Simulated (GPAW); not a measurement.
# CsI (Pm-3m): changed settings of a GW run in GPAW

Aim: change inputs of a GW run on CsI (Pm-3m) and see what moves.

Method: LDA and many-body steps on it, plane waves, in GPAW 26.7.0.

### Step 1. Set-up

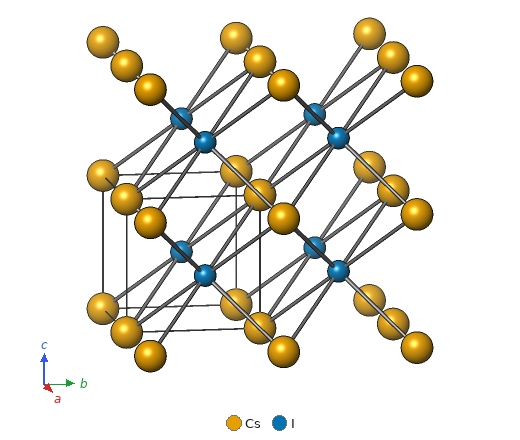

The starting structure, seen slightly off an axis (caesium orange, iodine blue). 2×2×2 cells are drawn. Some periodic images of atoms are drawn too.

Coordinates:

```cif
data_structure
_symmetry_space_group_name_H-M 'Pm-3m'
_symmetry_Int_Tables_number 221
_cell_length_a 4.5667
_cell_length_b 4.5667
_cell_length_c 4.5667
_cell_angle_alpha 90.000
_cell_angle_beta 90.000
_cell_angle_gamma 90.000
_cell_volume 95.24
loop_
_atom_site_label
_atom_site_type_symbol
_atom_site_symmetry_multiplicity
_atom_site_Wyckoff_symbol
_atom_site_fract_x
_atom_site_fract_y
_atom_site_fract_z
_atom_site_occupancy
Cs1 Cs 1 a 0.00000 0.00000 0.00000 1
I1 I 1 b 0.50000 0.50000 0.50000 1
```

The cell and positions come from the Crystallography Open Database and are kept as given unless a step says otherwise. Spin-orbit coupling is left out unless a step names it.

### Step 2. Base

This step: GPAW 26.7.0; G0W0 on LDA, plane waves, PAW.

Now the one-shot GW correction: screening in the RPA, then the self-energy of the levels asked for.

File run.py:

```python
import json
import numpy as np
from gpaw.mpi import world
from gpaw.response.g0w0 import G0W0

gw = G0W0('full.gpw',
    filename='gw',
    kpts=[0, 7],
    bands=(6, 10),
    ecut=105,
    nbands=232,
    integrate_gamma='WS',
    ppa=True)
gw.calculate()
res = {mode: {k: v for k, v in r.items() if k != 'sigma_eskwn'}
       for mode, r in gw.all_results.items()}

if world.rank == 0:
    with open('result.json', 'w') as f:
        json.dump(res, f, default=lambda x: x.tolist())
```

Launch:

```bash
> mpirun -n 8 gpaw python run.py
```

Numbers of over 12 decimals in the logs are rounded to 6 here.

Output:

```text
Using integrator: PointIntegrator
FrequencyGridDescriptor(from 0.000+0.000j to 0.000+27.211j eV, 2 points)
Nonperiodic BCs:  [False False False]
Using integrator: PointIntegrator
FrequencyGridDescriptor(from 0.000+0.000j to 0.000+27.211j eV, 2 points)
Nonperiodic BCs:  [False False False]
  ___  _ _ _
 |   || | | |
 | | || | | |
 |__ ||_____|
 |___|

BZ k-points: Symmetries present (total): 48

  [... matrices ...]
64 k-points: 4 x 4 x 4 Monkhorst-Pack grid + [1/8,1/8,1/8]
10 k-points in the irreducible part of the Brillouin zone
       k-points in crystal coordinates                weights
   0:     0.00000000    0.00000000    0.00000000          1/64
   1:     0.25000000    0.00000000    0.00000000          6/64
   2:     0.25000000    0.25000000    0.00000000         12/64
   3:     0.25000000    0.25000000    0.25000000          8/64
   4:     0.50000000    0.00000000    0.00000000          3/64
   5:     0.50000000    0.25000000    0.00000000         12/64
   6:     0.50000000    0.25000000    0.25000000         12/64
   7:     0.50000000    0.50000000    0.00000000          3/64
   8:     0.50000000    0.50000000    0.25000000          6/64
   9:     0.50000000    0.50000000    0.50000000          1/64

Distributing spins, k-points and bands (1 x 2 x 4) over 8 processes
Number of blocks: 1

Quasi particle states:
k-points (IBZ indices): [0, 7]
Band range: (6, 10)
  [... matrices ...]
Computational parameters:
Plane wave cut-off: 105 eV
Number of bands: 232
Coulomb cutoff: None
Broadening: 0.1 eV

fxc modes: GW
Kernel: RPA
Using Godby-Needs plasmon-pole approximation:
  Fitting energy: i*E0, E0 = 1.000 Hartree
Summing all q:

Calculating screened Coulomb potential
No Coulomb truncation
FrequencyGridDescriptor(from 0.000+0.000j to 0.000+27.211j eV, 2 points)
Removing empty qpoint cache files...

Calculating chi0 body with:
    Ground state adapter containing:
    Number of spins: 1
    Number of kpoints: 64
    Number of irreducible kpoints: 10
    Number of completely occupied states: 8
    Number of partially occupied states: 8
    Occupied states memory: 1.6875 M / cpu

    Linear response parametrization:
    q_c: [0.0, 0.0, 0.0]
    Number of frequency points: 2
    Planewave cutoff: 105.0
    Number of bands: 232
    Number of planewaves: 251
    Broadening (eta): 1e-06
    comm.size: 8
    kncomm.size: 8
    blockcomm.size: 1

    Memory estimate of potentially large arrays:
        chi0_wGG: 1.922638 M / cpu
Integrating chi0 body.

Symmetries of q_c:
    Direct symmetries (Uq -> q): 48
    Indirect symmetries (TUq -> q): 0
In total 48 allowed symmetries.

  [... matrices ...]
10 groups of equivalent kpoints. 84.375% reduction.

Integral kind: response function
Integrating chi0 head and wings.

Symmetries of q_c:
    Direct symmetries (Uq -> q): 48
    Indirect symmetries (TUq -> q): 0
In total 48 allowed symmetries.

  [... matrices ...]
10 groups of equivalent kpoints. 84.375% reduction.

Integral kind: response function wings

Calculating chi0 body with:
    Ground state adapter containing:
    Number of spins: 1
    Number of kpoints: 64
    Number of irreducible kpoints: 10
    Number of completely occupied states: 8
    Number of partially occupied states: 8
    Occupied states memory: 1.6875 M / cpu

    Linear response parametrization:
[... the further q-points ...]

Results:
f:      Occupation numbers
eps:     KS-eigenvalues [eV]
vxc:     KS vxc [eV]
exx:     Exact exchange [eV]
sigma:   Self-energies [eV]
dsigma:  Self-energy derivatives
Z:       Renormalization factors
qp:      QP-energies [eV]

k-point 0 (0): (0.000, 0.000, 0.000)                GW
band       f     eps     vxc     exx   sigma  dsigma       Z      qp
                                                                   GW
   6   1.000   2.219 -14.524 -17.282   1.399  -0.235   0.810   1.119
   7   1.000   2.219 -14.524 -17.282   1.399  -0.235   0.810   1.119
   8   0.000   5.842  -9.478  -5.165  -3.161  -0.175   0.851   6.823
   9   0.000   6.292  -7.973  -3.794  -3.196  -0.180   0.847   7.125

k-point 1 (7): (0.500, 0.500, 0.000)                GW
band       f     eps     vxc     exx   sigma  dsigma       Z      qp
                                                                   GW
   6   1.000   1.434 -13.751 -16.819   1.578  -0.264   0.791   0.255
   7   1.000   2.310 -14.517 -17.257   1.386  -0.235   0.810   1.213
   8   0.000   6.310  -8.276  -4.037  -3.216  -0.179   0.848   7.178
   9   0.000   7.043  -9.121  -4.747  -3.228  -0.180   0.847   8.013
```

Wall time 49 s (8 MPI ranks of Intel Xeon 6975P-C (Granite Rapids), shared host); peak memory 3 GiB; 6.5 min of CPU time.

This step gave:

| Item | Value |
| --- | --- |
| G0W0 gap on the points computed | 5.610 eV |
| least direct G0W0 gap on the computed points | 5.704 eV |
| Z at the valence top | 0.8098 |
| Z at the conduction bottom | 0.8513 |
| starting gap on the mesh | 3.533 eV |
| k of the valence top | 0.5, 0.5, 0 |
| k of the conduction bottom | 0, 0, 0 |

The gap on the mesh goes from 3.53 eV to 5.61 eV, a correction of +2.08 eV.

### Step 3. Fit frequency of the plasmon pole

run.py: that of step 2 with these lines changed.

```diff
@@ -9,6 +9,7 @@
     bands=(6, 10),
-    ecut=105,
-    nbands=232,
+    ecut=140,
+    nbands=358,
     integrate_gamma='WS',
-    ppa=True)
+    ppa=True,
+    E0=15.0)
 gw.calculate()
```

Launch:

```bash
> mpirun -n 8 gpaw python run.py
```

Output:

```text
Using integrator: PointIntegrator
FrequencyGridDescriptor(from 0.000+0.000j to 0.000+15.000j eV, 2 points)
Nonperiodic BCs:  [False False False]
Using integrator: PointIntegrator
FrequencyGridDescriptor(from 0.000+0.000j to 0.000+15.000j eV, 2 points)
Nonperiodic BCs:  [False False False]
  ___  _ _ _
 |   || | | |
 | | || | | |
 |__ ||_____|
 |___|

BZ k-points: Symmetries present (total): 48

  [... matrices ...]
64 k-points: 4 x 4 x 4 Monkhorst-Pack grid + [1/8,1/8,1/8]
10 k-points in the irreducible part of the Brillouin zone
       k-points in crystal coordinates                weights
   0:     0.00000000    0.00000000    0.00000000          1/64
   1:     0.25000000    0.00000000    0.00000000          6/64
   2:     0.25000000    0.25000000    0.00000000         12/64
[...]
8:     0.50000000    0.50000000    0.25000000          6/64
   9:     0.50000000    0.50000000    0.50000000          1/64

Distributing spins, k-points and bands (1 x 2 x 4) over 8 processes
Number of blocks: 1

Quasi particle states:
k-points (IBZ indices): [0, 7]
Band range: (6, 10)
  [... matrices ...]
Computational parameters:
Plane wave cut-off: 140 eV
Number of bands: 358
Coulomb cutoff: None
Broadening: 0.1 eV

fxc modes: GW
Kernel: RPA
Using Godby-Needs plasmon-pole approximation:
  Fitting energy: i*E0, E0 = 0.551 Hartree
Summing all q:

Calculating screened Coulomb potential
No Coulomb truncation
FrequencyGridDescriptor(from 0.000+0.000j to 0.000+15.000j eV, 2 points)
Removing empty qpoint cache files...

Calculating chi0 body with:
    Ground state adapter containing:
    Number of spins: 1
    Number of kpoints: 64
    Number of irreducible kpoints: 10
    Number of completely occupied states: 8
    Number of partially occupied states: 8
[...]
Number of frequency points: 2
    Planewave cutoff: 140.0
    Number of bands: 358
    Number of planewaves: 365
    Broadening (eta): 1e-06
    comm.size: 8
    kncomm.size: 8
    blockcomm.size: 1

    Memory estimate of potentially large arrays:
        chi0_wGG: 4.065704 M / cpu
Integrating chi0 body.

Symmetries of q_c:
    Direct symmetries (Uq -> q): 48
    Indirect symmetries (TUq -> q): 0
In total 48 allowed symmetries.

  [... matrices ...]
10 groups of equivalent kpoints. 84.375% reduction.

Integral kind: response function
Integrating chi0 head and wings.

Symmetries of q_c:
    Direct symmetries (Uq -> q): 48
    Indirect symmetries (TUq -> q): 0
In total 48 allowed symmetries.

  [... matrices ...]
10 groups of equivalent kpoints. 84.375% reduction.

Integral kind: response function wings

Calculating chi0 body with:
    Ground state adapter containing:
    Number of spins: 1
    Number of kpoints: 64
    Number of irreducible kpoints: 10
    Number of completely occupied states: 8
    Number of partially occupied states: 8
    Occupied states memory: 1.6875 M / cpu

    Linear response parametrization:
[... the further q-points ...]

Results:
f:      Occupation numbers
eps:     KS-eigenvalues [eV]
vxc:     KS vxc [eV]
exx:     Exact exchange [eV]
sigma:   Self-energies [eV]
dsigma:  Self-energy derivatives
Z:       Renormalization factors
qp:      QP-energies [eV]

k-point 0 (0): (0.000, 0.000, 0.000)                GW
band       f     eps     vxc     exx   sigma  dsigma       Z      qp
                                                                   GW
   6   1.000   2.219 -14.524 -17.282   1.371  -0.250   0.800   1.109
   7   1.000   2.219 -14.524 -17.282   1.371  -0.250   0.800   1.109
   8   0.000   5.842  -9.478  -5.165  -3.140  -0.188   0.842   6.829
[...]
k-point 1 (7): (0.500, 0.500, 0.000)                GW
band       f     eps     vxc     exx   sigma  dsigma       Z      qp
                                                                   GW
[...]
8   0.000   6.310  -8.276  -4.037  -3.179  -0.192   0.839   7.200
   9   0.000   7.043  -9.121  -4.747  -3.202  -0.194   0.837   8.024
```

Elapsed: 2.4 min, on 8 MPI ranks; peak memory 3 GiB.

This step gave:

```yaml
g0w0_gap_on_the_points_computed: 5.624 eV
least_direct_g0w0_gap_on_the_computed_points: 5.720 eV
z_at_the_valence_top: 0.8000
z_at_the_conduction_bottom: 0.8415
starting_gap_on_the_mesh: 3.533 eV
k_of_the_valence_top: 0.5, 0.5, 0
k_of_the_conduction_bottom: 0, 0, 0
```

Against G0W0 in GPAW (4×4×4 mesh, 232 bands, screening to 105 eV, Godby-Needs plasmon pole), the gap moves by +0.015 eV.

### Step 4. No empty band in the sums

run.py: that of step 3 with these lines changed.

```diff
@@ -10,6 +10,5 @@
     ecut=140,
-    nbands=358,
+    nbands=8,
     integrate_gamma='WS',
-    ppa=True,
-    E0=15.0)
+    ppa=True)
 gw.calculate()
```

Launch:

```bash
> mpirun -n 8 gpaw python run.py
```

Output:

```text
Using integrator: PointIntegrator
FrequencyGridDescriptor(from 0.000+0.000j to 0.000+27.211j eV, 2 points)
Nonperiodic BCs:  [False False False]
Using integrator: PointIntegrator
FrequencyGridDescriptor(from 0.000+0.000j to 0.000+27.211j eV, 2 points)
Nonperiodic BCs:  [False False False]
  ___  _ _ _
 |   || | | |
 | | || | | |
 |__ ||_____|
 |___|

BZ k-points: Symmetries present (total): 48

  [... matrices ...]
64 k-points: 4 x 4 x 4 Monkhorst-Pack grid + [1/8,1/8,1/8]
10 k-points in the irreducible part of the Brillouin zone
       k-points in crystal coordinates                weights
   0:     0.00000000    0.00000000    0.00000000          1/64
   1:     0.25000000    0.00000000    0.00000000          6/64
   2:     0.25000000    0.25000000    0.00000000         12/64
[...]
8:     0.50000000    0.50000000    0.25000000          6/64
   9:     0.50000000    0.50000000    0.50000000          1/64

Distributing spins, k-points and bands (1 x 2 x 4) over 8 processes
Number of blocks: 1

Quasi particle states:
k-points (IBZ indices): [0, 7]
Band range: (6, 10)
  [... matrices ...]
Computational parameters:
Plane wave cut-off: 140 eV
Number of bands: 8
Coulomb cutoff: None
Broadening: 0.1 eV

fxc modes: GW
Kernel: RPA
Using Godby-Needs plasmon-pole approximation:
  Fitting energy: i*E0, E0 = 1.000 Hartree
Summing all q:

Calculating screened Coulomb potential
No Coulomb truncation
FrequencyGridDescriptor(from 0.000+0.000j to 0.000+27.211j eV, 2 points)
Removing empty qpoint cache files...

Calculating chi0 body with:
    Ground state adapter containing:
    Number of spins: 1
    Number of kpoints: 64
    Number of irreducible kpoints: 10
    Number of completely occupied states: 8
    Number of partially occupied states: 8
[...]
Number of frequency points: 2
    Planewave cutoff: 140.0
    Number of bands: 8
    Number of planewaves: 365
    Broadening (eta): 1e-06
    comm.size: 8
    kncomm.size: 8
    blockcomm.size: 1

    Memory estimate of potentially large arrays:
        chi0_wGG: 4.065704 M / cpu
Integrating chi0 body.

Symmetries of q_c:
    Direct symmetries (Uq -> q): 48
    Indirect symmetries (TUq -> q): 0
In total 48 allowed symmetries.

  [... matrices ...]
10 groups of equivalent kpoints. 84.375% reduction.

Integral kind: response function
Integrating chi0 head and wings.

Symmetries of q_c:
    Direct symmetries (Uq -> q): 48
    Indirect symmetries (TUq -> q): 0
In total 48 allowed symmetries.

  [... matrices ...]
10 groups of equivalent kpoints. 84.375% reduction.

Integral kind: response function wings

Calculating chi0 body with:
    Ground state adapter containing:
    Number of spins: 1
    Number of kpoints: 64
    Number of irreducible kpoints: 10
    Number of completely occupied states: 8
    Number of partially occupied states: 8
    Occupied states memory: 1.6875 M / cpu

    Linear response parametrization:
[... the further q-points ...]

Results:
f:      Occupation numbers
eps:     KS-eigenvalues [eV]
vxc:     KS vxc [eV]
exx:     Exact exchange [eV]
sigma:   Self-energies [eV]
dsigma:  Self-energy derivatives
Z:       Renormalization factors
qp:      QP-energies [eV]

k-point 0 (0): (0.000, 0.000, 0.000)                GW
band       f     eps     vxc     exx   sigma  dsigma       Z      qp
                                                                   GW
   6   1.000   2.219 -14.524 -17.282     nan     nan     nan     nan
   7   1.000   2.219 -14.524 -17.282     nan     nan     nan     nan
   8   0.000   5.842  -9.478  -5.165     nan     nan     nan     nan
[...]
k-point 1 (7): (0.500, 0.500, 0.000)                GW
band       f     eps     vxc     exx   sigma  dsigma       Z      qp
                                                                   GW
[...]
8   0.000   6.310  -8.276  -4.037     nan     nan     nan     nan
   9   0.000   7.043  -9.121  -4.747     nan     nan     nan     nan
```

Run time: 21 s. Hardware: 8 MPI ranks; peak memory 2.4 GiB.

The run ended normally, though the input holds a fault or crude settings.

The fault put into this input: no empty band in the sums.

### Step 5. Side by side

Times are wall times on 8 MPI ranks of Intel Xeon 6975P-C (Granite Rapids), shared host, good to a factor of about two.

```csv
run,mesh,bands,screening cutoff (eV),DFT gap (eV),gap on the mesh (eV),direct (eV),time
base,4×4×4,232,105,3.533,5.610,5.704,49 s
fit frequency of the plasmon pole,4×4×4,358,140,3.533,5.624,5.720,2.4 min
```

### Step 6. Summary of results

| Quantity | Value |
| --- | --- |
| base | 5.610 eV |
| fit frequency of the plasmon pole | 5.624 eV |
| known limits | not at the basis limit; no spin-orbit coupling |

Fit frequency of the plasmon pole: +0.015 eV against base (keys changed: ecut_chi, nbands and E0; the shift is their joint effect). Bands and cutoff are finite, so the gap is not at the basis limit. The miss can reach some tenths of an eV and take either sign; the mesh is an error of its own. These stock PAW sets were not made for GW; the filled d or f shell of I lies in the frozen core, which bears on start and correction. In the G0W0 runs levels were corrected at 2 k points alone, so a gap called «on the mesh» is the least over those, and an edge elsewhere would be missed. The many-body steps are scalar-relativistic: spin-orbit coupling is not in them.

[Paths, hosts, dates, memory and timing lines, banners, echoed tables and standing remarks are left out of the program output.]

[Logs are printed without paths, hosts, clocks, repeated set-up lines and the standing remarks that a program may print on its own settings, such as how far it seeks lower states.]

[Runs of the session that timed out or met a known fault of the program may be left out.]

[Hosts, paths, dates, database ids (printed as entryN), source tags and the programs' standing remarks are cut or masked in the printed files.]
